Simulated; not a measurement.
**AlGaAs2: a jump into a vacancy on the Ga sites**

This session takes AlGaAs2 and sets out to estimate the barrier for vacancy migration on the Ga sites.

Method: DFT PBE, scalar-relativistic, plane waves, PAW.

3 further runs of the same task are left out: 1 that didn't finish, 2 set aside as unsound or not needed.

### Step 1. Starting point

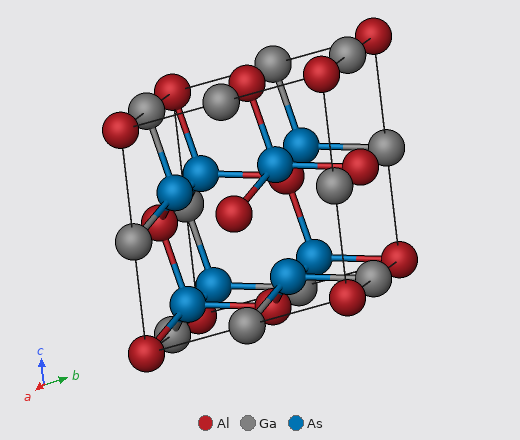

Start, viewed slightly off an axis; aluminium red, gallium grey, arsenic blue. Atoms on the faces are drawn again on the opposite ones.

The input asks for a charge of -3 e on the cell.

Coordinates:

```
CELL_PARAMETERS angstrom
4.05718 -2.34241 6.62391
0.00000 4.68483 6.62391
-4.05718 -2.34241 6.62391
ATOMIC_POSITIONS crystal
Al 0.99973 0.99973 0.99973
Al 0.49973 0.99973 0.49973
Al 0.99973 0.49973 0.49973
Al 0.49973 0.49973 0.99973
Ga 0.00017 0.50017 0.00017
Ga 0.50017 0.00017 0.00017
Ga 0.00017 0.00017 0.50017
As 0.12464 0.12464 0.12464
As 0.62464 0.12464 0.62464
As 0.12464 0.62464 0.62464
As 0.62464 0.62464 0.12464
As 0.62546 0.62546 0.62546
As 0.12546 0.62546 0.12546
As 0.62546 0.12546 0.12546
As 0.12546 0.12546 0.62546
```

It goes back to an entry of the Materials Project, which need not be the stable form.

It is built from the cell relaxed beforehand with the same method (23.61 Å³/atom).

### Step 2. Setting up the jump

The supercell lacks one Ga atom, at fractional position (0.500, 0.500, 0.500), and holds 15 atoms and a charge of -3 e on a uniform background. Atom 5 (Ga), 4.06 Å away, is to jump into the empty site. The cell is fixed.

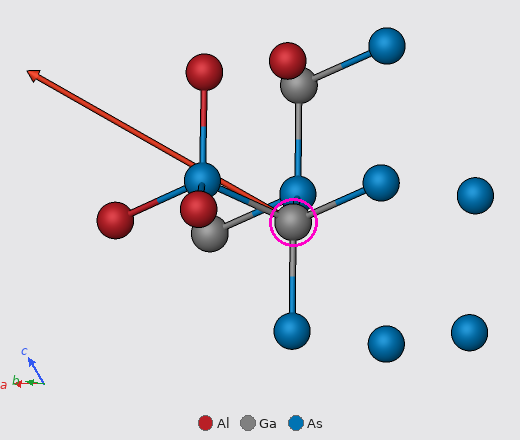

The start: atom 5 is ringed, and the arrow points to the vacancy. Each atom of the cell is drawn once, at one copy chosen for all pictures, so bonds across the cell's faces may be missing.

### Step 3. Relaxing around the vacancy

input.yaml reads:

```yaml
crystal:
  lattice:
    - [4.05718172, -2.3424149582, 6.6239081406]
    - [0.0, 4.6848299164, 6.6239081406]
    - [-4.05718172, -2.3424149582, 6.6239081406]
  atoms:
    - { symbol: Al, position: [0.9997345872, 0.9997345872, 0.9997345872] }
    - { symbol: Al, position: [0.4997345872, 0.9997345872, 0.4997345872] }
    - { symbol: Al, position: [0.9997345872, 0.4997345872, 0.4997345872] }
    - { symbol: Al, position: [0.4997345872, 0.4997345872, 0.9997345872] }
    - { symbol: Ga, position: [0.0001661657, 0.5001661657, 0.0001661657] }
    - { symbol: Ga, position: [0.5001661657, 0.0001661657, 0.0001661657] }
    - { symbol: Ga, position: [0.0001661657, 0.0001661657, 0.5001661657] }
    - { symbol: As, position: [0.124638629, 0.124638629, 0.124638629] }
    - { symbol: As, position: [0.624638629, 0.124638629, 0.624638629] }
    - { symbol: As, position: [0.124638629, 0.624638629, 0.624638629] }
    - { symbol: As, position: [0.624638629, 0.624638629, 0.124638629] }
    - { symbol: As, position: [0.6254616181, 0.6254616181, 0.6254616181] }
    - { symbol: As, position: [0.1254616181, 0.6254616181, 0.1254616181] }
    - { symbol: As, position: [0.6254616181, 0.1254616181, 0.1254616181] }
    - { symbol: As, position: [0.1254616181, 0.1254616181, 0.6254616181] }
total_charge: -3
basis:
  ecutwfc: 420
kpoints:
  mp_grid: { grid: [3, 3, 3] }
hamiltonian:
  xc: pbe
scf:
  occupations: { method: gaussian, width: 0.05 }
output:
  forces: true
  stress: true
  eigenvalues: true
  write_density: true
  write_potential: true
  elf: true
  volumetric_format: npy
relax:
  adjacent_minimum: "off"
  f_tol: 0.02
  max_steps: 50
```

Run with:

```console
dft run input.yaml --threads 4 --pin off --max-ram 9216MiB --backend cpu --events-out ev --progress --plain --runs-dir out
```

Log:

```text
Warning: output.stress: scf.convergence.dr2_threshold = 1e-7 eV (the SCF's general default) is looser than the 1.5e-9 eV advised for a printed stress (1e-10 eV for each atom of the cell: 15). What an SCF threshold leaves in a stress goes as its square root, and in the free energy as the threshold itself, and one threshold admits the most on a small cell: of the crystals measured, under no hybrid functional and no lock of the moments, on runs that ended without the residual-converged pass, on stresses that held no estimate of that error, the worst erred by over 100 MPa in a component at 1e-7 eV an atom and by under 5 at 1e-10. Every solve of this run answers to scf.convergence.dr2_threshold, and the tensor of one is reported: a single SCF on the reported geometry and on this run's grids (its basis.xc_grid and basis.ecutrho_ratio typed), with scf.convergence.dr2_threshold at 1.5e-9 eV or tighter, prints it and tightens no other solve. Else set scf.convergence.dr2_threshold to 1.5e-9 eV or tighter. The threshold is an SCF's pass mark: one that does not reach it within its budget of iterations ends unconverged, or closes short of it on a stop that the run arms, and scf.convergence.dr2_threshold's page says what that costs each kind of run
Warning: RAYON_NUM_THREADS=4 ignored (pool sized by the plan → 4); use --threads N
Engine: dft, aarch64-unknown-linux-gnu
Pseudopotentials: kind: paw
Pseudopotential: Al, paw, valence charge 3, recommended cutoff 420 eV (normal), Al.paw
Pseudopotential: Ga, paw, valence charge 13, recommended cutoff 420 eV (normal), Ga.paw
Pseudopotential: As, paw, valence charge 15, recommended cutoff 420 eV (normal), As.paw
Functional definition: PBE
  parameter kappa = 0.804
  parameter beta = 0.06672455060314922
  exchange = pbe_x(kappa = kappa, mu = beta*pi^2/3)
  correlation = pbe_c(beta = beta)
Crystal: 15 atoms, lattice volume = 377.706 Å³
Basis set: ecut = 420 eV, 7391 PW (Γ), exchange–correlation on 120×120×120 points (8 copies of the dense FFT grid, shifted against one another)
Bands: 105, of which v1, the nominal top of the filled ones, is band 87 counted from 1 (86 counted from 0)
Symmetry: 6 space group operations
Space group: R3m (ITA 160), of the structure as read, at distance tolerance 7.2e-5 Å
k-points: 6 of 27 (time reversal used)
Non-local potential: Al, projectors of the file, l = 0: 2, l = 1: 2, l = 2: 1
Non-local potential: Ga, projectors of the file, l = 0: 2, l = 1: 2, l = 2: 3, l = 3: 1
Non-local potential: As, projectors of the file, l = 0: 2, l = 1: 2, l = 2: 3, l = 3: 1
PAW form: soft (Blöchl's): semilocal exchange-correlation on the pseudo side does not see the compensation charge
PAW one-centre angular grid: Al, 110 points (default); XC on 64 Gauss nodes
PAW one-centre angular grid: Ga, 590 points (default); XC on 64 Gauss nodes
PAW one-centre angular grid: As, 590 points (default); XC on 64 Gauss nodes
Initial density: superposition of atomic densities (neutral atoms scaled as one to the charged cell's electrons: chi_scale 0, normalization atom), corrected by the library's trained network
Initial wavefunctions: pseudopotential atomic-orbital guess
Functional: x = pbe(κ = 0.804, μ = 0.2195149727645171), c = pbe(β = 0.06672455060314922)
SCF iter   1: F=—  HF=-52337.253546 eV  |F-HF|=—  |Δ(HF+E_count)|=         —  Δρ=5.32e-2  dr2=1.40e1  ethr=1.77e-3  ⟨swp⟩=6.3  Hψ=2503  notcnv=0  defer=11
preconditioner: auto → Resta (q_TF=auto, 2.398 Å⁻¹)  ε∞=4.3  [insulator: Δε(μ)=0.149 eV  Ē_g=10.224 eV  σ=0.050 eV  W_gap=0.96  n_scr=88 (ndim 8)  ℏωp=18.5 eV  f_vac=0.039  D(μ)=0.36/eV (n_scr^D=0)  ε∞_Penn≈4.3]
SCF iter   2: F=—  HF=-52332.792178 eV  |F-HF|=—  |Δ(HF+E_count)|=    4.46e0  Δρ=2.03e-2  dr2=2.33e0  ethr=1.77e-3  ⟨swp⟩=3.0  Hψ=1320  notcnv=0  defer=72
preconditioner: auto → LDOS  [insulator: Δε(μ)=0.100 eV  Ē_g=11.140 eV  σ=0.050 eV  W_gap=0.53  n_scr=88 (ndim 8)  ℏωp=18.5 eV  f_vac=0.037  D(μ)=2.14/eV (n_scr^D=8)  ε∞_Penn≈3.8  β→1.0]
SCF iter   3: F=—  HF=-52331.985447 eV  |F-HF|=—  |Δ(HF+E_count)|=   8.07e-1  Δρ=1.31e-2  dr2=5.52e-1  ethr=1.34e-3  ⟨swp⟩=3.3  Hψ=1114  notcnv=0  defer=71
SCF iter   4: F=—  HF=-52331.468597 eV  |F-HF|=—  |Δ(HF+E_count)|=   5.17e-1  Δρ=2.34e-3  dr2=2.71e-2  ethr=3.17e-4  ⟨swp⟩=3.5  Hψ=1090  notcnv=0  defer=67
SCF iter   5: F=—  HF=-52331.464824 eV  |F-HF|=—  |Δ(HF+E_count)|=   3.77e-3  Δρ=8.53e-4  dr2=5.38e-3  ethr=1.56e-5  ⟨swp⟩=2.2  Hψ=1127  notcnv=0  defer=67
SCF iter   6: F=—  HF=-52331.465683 eV  |F-HF|=—  |Δ(HF+E_count)|=   8.58e-4  Δρ=5.17e-4  dr2=2.56e-3  ethr=3.09e-6  ⟨swp⟩=2.2  Hψ=906  notcnv=0  defer=67
SCF iter   7: F=—  HF=-52331.465248 eV  |F-HF|=—  |Δ(HF+E_count)|=   4.35e-4  Δρ=1.57e-4  dr2=7.12e-5  ethr=1.47e-6  ⟨swp⟩=3.0  Hψ=1121  notcnv=0  defer=67
SCF iter   8: F=-52331.465281 eV  HF=-52331.465277 eV  |F-HF|=3.32e-6  |Δ(HF+E_count)|=   2.99e-5  Δρ=4.75e-5  dr2=9.88e-6  ethr=5.75e-9  ⟨swp⟩=18.2  Hψ=6512  notcnv=0
SCF 1 converged in 8 iterations: F = -52331.465281 eV  dr2 = 9.88e-6
relax step   1: F+E_penalty+E_count = -52331.46528077 eV  Δ(F+E_penalty+E_count) = +0.000e0 eV  max|allowed force component| = 1.177e0 eV/Å  Δτ_max = 0.0000 Å  (8 SCF iters, dr2 threshold 1.00e-5 eV, accepted)
[... 13 lines left out ...]
relax step   2: F+E_penalty+E_count = -52332.71051632 eV  Δ(F+E_penalty+E_count) = -1.245e0 eV  max|allowed force component| = 3.695e-1 eV/Å  Δτ_max = 0.1935 Å  (7 SCF iters, dr2 threshold 8.66e-5 eV, accepted)
[... 8 lines left out ...]
relax step   3: F+E_penalty+E_count = -52332.79413800 eV  Δ(F+E_penalty+E_count) = -8.362e-2 eV  max|allowed force component| = 1.568e-1 eV/Å  Δτ_max = 0.0707 Å  (6 SCF iters, dr2 threshold 8.53e-6 eV, accepted)
[... 8 lines left out ...]
relax step   4: F+E_penalty+E_count = -52332.80440797 eV  Δ(F+E_penalty+E_count) = -1.027e-2 eV  max|allowed force component| = 1.765e-2 eV/Å  Δτ_max = 0.0208 Å  (6 SCF iters, dr2 threshold 2.42e-6 eV, accepted)
[... 7 lines left out ...]
relax step   5: F+E_penalty+E_count = -52332.80440853 eV  Δ(F+E_penalty+E_count) = -5.529e-7 eV  max|allowed force component| = 1.772e-2 eV/Å  Δτ_max = 0.0000 Å  (4 SCF iters, accepted)
SCF converged after 4 iterations
Free energy (F): -52332.804409 eV
Harris-Foulkes:  -52332.804409 eV  (|F-HF|=1.41e-8)
Internal energy: -52332.804409 eV  (E = F + TS)
E sigma→0 (E₀):  -52332.804409 eV
Fermi energy:    6.773549 eV
--- Per-component energies (eV) ---
  E_band       = -2429.995430
  E_kinetic    = 1283.779864
  E_local      = -23773.756895  (includes V_loc(G=0)·N_el)
  E_nonlocal   = -4049.524522
  E_hartree    = 12223.124142
  E_xc         = -1020.782080
  E_vxc        = -950.423426  (∫ρ·V_xc dr)
  E_paw        = -22514.753747  (= ΣΔE_a)
  E_vpaw       = 613.680703  (= ΣTr[D̂ρ^β])
  E_aug_tail   = -0.000267  (compensation charges beyond the density's cutoff)
  E_ewald      = -14480.890904
  E_smearing   = -0.000000  (= −TS)
  E_closure    = -0.000000  (closes the sum)
  E_deformation_potential = -36.555927  (in the stress; not in F)
  Σ components = -52332.804409   (vs F -52332.804409, Δ=0.00e0)
--- Forces (eV/Å), atoms counted from 1 ---
  atom   1  Al    -0.00000000    -0.00000000    -0.00308655
  atom   2  Al     0.00000000     0.00163709    -0.00714294
  atom   3  Al     0.00141776    -0.00081855    -0.00714294
  atom   4  Al    -0.00141776    -0.00081855    -0.00714294
  atom   5  Ga     0.00000000     0.00989066    -0.01771960
  atom   6  Ga     0.00856556    -0.00494533    -0.01771960
  atom   7  Ga    -0.00856556    -0.00494533    -0.01771960
  atom   8  As     0.00000000     0.00000000     0.00420574
  atom   9  As     0.00000000    -0.01298319     0.01273420
  atom  10  As    -0.01124377     0.00649159     0.01273420
  atom  11  As     0.01124377     0.00649159     0.01273420
  atom  12  As    -0.00000000     0.00000000     0.01427927
  atom  13  As    -0.00000000    -0.00348199     0.00699644
  atom  14  As    -0.00301549     0.00174099     0.00699644
  atom  15  As     0.00301549     0.00174099     0.00699644
  max |Σ_I F_I| component: 2.77e-6 eV/Å
--- Stress (GPa, compression-positive) ---
       -3.992423       0.000000       0.000000
        0.000000      -3.992423       0.000000
        0.000000       0.000000      -3.766033
  P = ⅓ Tr σ = -3.9170 GPa (-39.170 kbar)
--- Band table (eV; the first three rows and the last of 6) ---
  k-point 0: bands = ["-28.7751", "-28.7751", "-28.7631", "-28.7603", "-28.7603", "-28.7051", "-28.7044", "-28.7044", "-28.7011", "-28.7007", "-28.7007", "-28.6957", "-28.6957", "-28.6955", "-28.6875", "-28.6872", "-28.6872", "-28.6869", "-28.6869", "-28.6860", "-28.2975", "-28.2975", "-28.2962", "-28.2931", "-28.2926", "-28.2926", "-28.2538", "-28.2538", "-28.2530", "-28.2457", "-28.2445", "-28.2445", "-28.2330", "-28.2324", "-28.2324", "-28.0697", "-28.0697", "-28.0352", "-28.0352", "-28.0216", "-8.5291", "-8.5068", "-8.4927", "-8.4927", "-8.4749", "-8.4749", "-8.4541", "-8.4541", "-8.4328", "-8.4266", "-8.4266", "-8.4245", "-8.4173", "-8.4173", "-8.4075", "-5.6943", "-4.3385", "-4.3385", "-4.3111", "-3.9867", "-3.5824", "-3.5824", "-3.5797", "-0.0824", "-0.0824", "0.2580", "0.5129", "0.6361", "0.6361", "2.2569", "3.8757", "3.9092", "3.9092", "4.1804", "4.1804", "4.1910", "5.2482", "5.3052", "5.3052", "5.4355", "5.4355", "5.6677", "5.6677", "5.7602", "6.5182", "6.5182", "6.5497", "6.9974", "7.1158", "7.1158", "7.5221", "7.7340", "7.7340", "7.9024", "8.1477", "8.3000", "8.3000", "9.9587", "10.1627", "10.1627", "10.1855", "10.5619", "10.5619", "10.6620", "10.6620"]
[... 3 lines left out ...]
--- Relaxed structure (5 steps of the walk, 5 accepted, 0 SCFs on fresh bases) ---
  F+E_penalty+E_count = -52332.80440853 eV   max|allowed force component| = 1.772e-2 eV/Å
  atoms:
    - { symbol: Al, position: [0.9998816143692584, 0.9998816143692583, 0.9998816143692584] }
    - { symbol: Al, position: [0.5138814301771752, 0.9871023363407562, 0.5138814301771752] }
    - { symbol: Al, position: [0.9871023363407562, 0.5138814301771752, 0.5138814301771752] }
    - { symbol: Al, position: [0.5138814301771752, 0.5138814301771751, 0.9871023363407562] }
    - { symbol: Ga, position: [-0.015639290525845423, 0.5138395893711746, -0.015639290525845423] }
    - { symbol: Ga, position: [0.5138395893711747, -0.015639290525845423, -0.01563929052584548] }
    - { symbol: Ga, position: [-0.01563929052584548, -0.015639290525845367, 0.5138395893711747] }
    - { symbol: As, position: [0.12548280820212823, 0.1254828082021282, 0.12548280820212823] }
    - { symbol: As, position: [0.6121088602487073, 0.16128550126636554, 0.6121088602487073] }
    - { symbol: As, position: [0.16128550126636548, 0.6121088602487073, 0.6121088602487073] }
    - { symbol: As, position: [0.6121088602487073, 0.6121088602487073, 0.16128550126636548] }
    - { symbol: As, position: [0.6166335144715787, 0.6166335144715787, 0.6166335144715787] }
    - { symbol: As, position: [0.12658646768410772, 0.6217375351104483, 0.12658646768410772] }
    - { symbol: As, position: [0.6217375351104484, 0.1265864676841077, 0.12658646768410767] }
    - { symbol: As, position: [0.1265864676841076, 0.12658646768410764, 0.6217375351104484] }
```

Run time: 39 s. Hardware: 4 threads of Arm Neoverse V2, shared host; peak memory 1.2 GiB.

Step by step:

| step | E - E(step 1) (eV/cell) | largest force component (eV/Å) |
| --- | --- | --- |
| 1 | 0.0000 | 1.1768 |
| 2 | -1.2452 | 0.3695 |
| 3 | -1.3289 | 0.1568 |
| 4 | -1.3391 | 0.0176 |
| 5 | -1.3391 | 0.0177 |

Step 1 is the start.

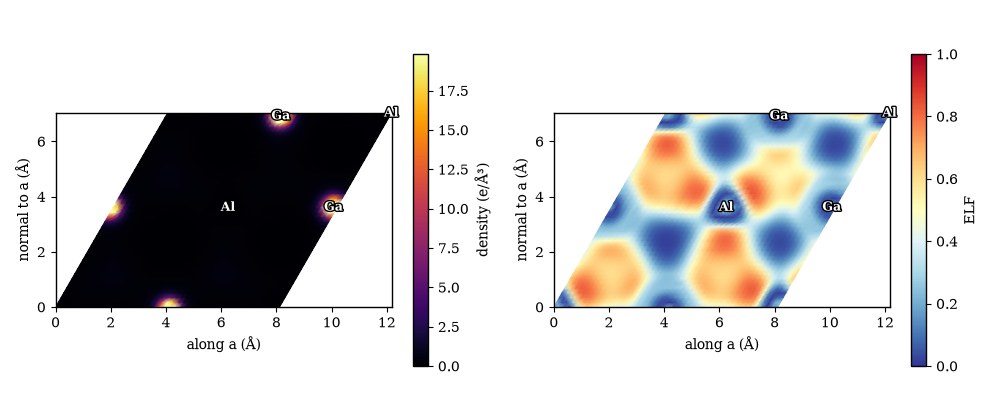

Density (left) and ELF (right) in a lattice plane of the grid's cell (edges 8.11 and 8.11 Å, at 0.984 of the third edge), which holds Al and Ga. Only atoms in the plane are labelled; the density scale stops at 19.83 e/Å³. Both are smooth fields of the valence electrons: close to the nuclei they are not physical.

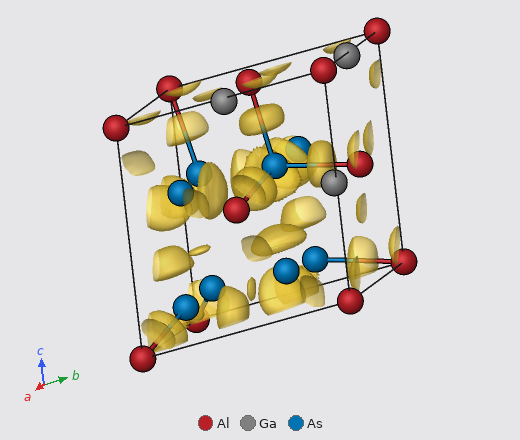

Surface of ELF = 0.76, drawn in one cell.

The highest ELF values outside the cores: 0.91 on the Al–As line, 1.0 Å from Al; 0.82 beside As, off the lines to its neighbours, 1.0 Å from As; 0.78 on the As–Ga line, 1.1 Å from As.

(Continued in part 2 of 4.)
